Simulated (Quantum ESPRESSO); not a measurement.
# Neighbours in K₂LiAlH₆, shell by shell

K₂LiAlH₆ in the cubic space group Fm3̄m, a = 7.700 Å. The picture shows the structure after relaxing cell and atoms with PBEsol in Quantum ESPRESSO.

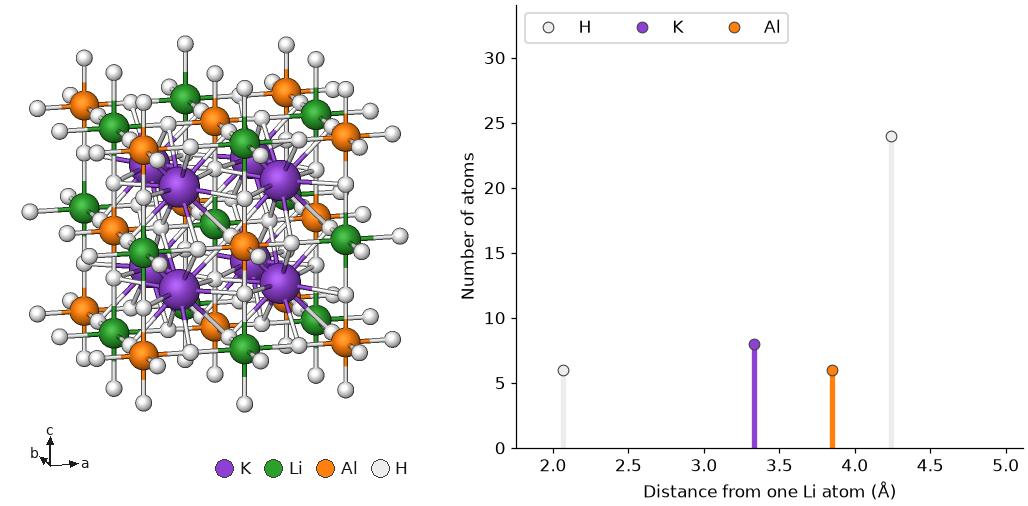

Counting outward from one Li, the atoms come in shells: 6 H at 2.07 Å, 8 K at 3.33 Å, 6 Al at 3.85 Å and 24 H at 4.24 Å. These are the distances at which a pair distribution function of the crystal peaks.

| distance (Å) | element | atoms |
| --- | --- | --- |
| 2.068 | H | 6 |
| 3.334 | K | 8 |
| 3.850 | Al | 6 |
| 4.243 | H | 24 |

Run time: 69 s on 4 MPI ranks of Arm Neoverse V1, shared host (Quantum ESPRESSO's pw.x, cell relaxation, PBEsol, K2LiAlH6, 10 atoms, k-mesh 4×4×4, cutoff 612.3 eV).

[This study's Quantum ESPRESSO runs used version 7.5.]
